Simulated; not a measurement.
The crystal is RbCl (Fm-3m).

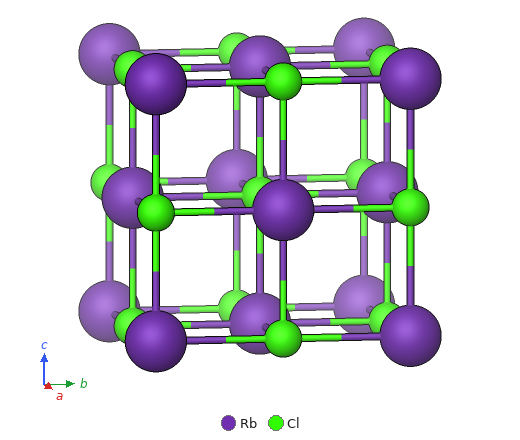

The structure (rubidium purple, chlorine green). Some periodic images of atoms are drawn too.

It takes space group Fm-3m (No. 225, cubic). Conventional cell: a = 6.579 Å, b = 6.579 Å, c = 6.579 Å, α = 90.00°, β = 90.00°, γ = 90.00°. Nearest to Rb lie 6 Cl at 3.29 Å. Nearest to Cl lie 6 Rb at 3.29 Å. Farther neighbours and most contacts between anions are not listed.

```xyz
2
Lattice="0.0000 3.2895 3.2895 3.2895 0.0000 3.2895 3.2895 3.2895 0.0000" Properties=species:S:1:pos:R:3 pbc="T T T"
Rb    0.0000    0.0000    0.0000
Cl    3.2895    3.2895    3.2895
```

The cell and positions come from the Crystallography Open Database and are kept as given unless a step says otherwise.

Gaps computed with an electronic-structure code without a self-energy: PBE 5.00 eV, PBE+SOC 4.96 eV, HSE06 6.30 eV and DDH-PBE0 8.52 eV. The mean ε∞ by PBE perturbation theory is 2.34.

Q: What gap should G0W0 on PBE give (4×4×4 mesh, 457 empty bands, screening to 200 eV, PAW set soft_1 files)?

About 7.74 eV: on its mesh the run moves the gap from 5.00 eV by +2.73 eV. Among the scalar-relativistic levels given, DDH-PBE0 is nearest (+0.78 eV). One-shot corrections scale roughly with one over ε∞, here 0.43. Spin-orbit coupling is not in that value; its −0.04 eV at the PBE level would bring it to about 7.69 eV. Bands and cutoff are finite, so the gap is not at the basis limit. The miss can reach some tenths of an eV and take either sign; the mesh is an error of its own. The many-body steps are scalar-relativistic: spin-orbit coupling is not in them.

Measured cost of this study's runs, whether or not they are used above (RbCl, 2 atoms, cutoff 420 eV), all on 1 × NVIDIA GB200 (shared by up to 2 runs) with 24 threads of Arm Neoverse V2, shared host:

| run | level | k-mesh | empty bands | screening cutoff | frequencies | wall time |
| --- | --- | --- | --- | --- | --- | --- |
| SCF and bands | PBE | 6×6×6 | – | – | – | 1.8 s |
| G0W0 | PBE | 4×4×4 | 457 | 200 eV | contour deformation | 4.7 s |
| SCF and bands | HSE06 | 4×4×4 | – | – | – | 2.9 s |
| SCF and bands | PBE, spin-orbit | 6×6×6 | – | – | – | 2.9 s |
| dielectric response | PBE | 6×6×6 | – | – | – | 1.9 s |
| SCF and bands | dielectric-dependent PBE0 | 4×4×4 | – | – | – | 5.6 s |

[Paths, hosts, dates, memory and timing lines, banners, echoed tables and standing remarks are left out of the program output.]

[Logs are printed without paths, hosts, clocks, repeated set-up lines and the standing remarks that a program may print on its own settings, such as how far it seeks lower states.]

[Runs of the session that timed out or met a known fault of the program may be left out.]

[Cells called generated may have been cut or substituted from an entry of the Crystallography Open Database or the Materials Project.]

[Hosts, paths, dates, database ids (printed as entryN), source tags and the programs' standing remarks are cut or masked in the printed files.]
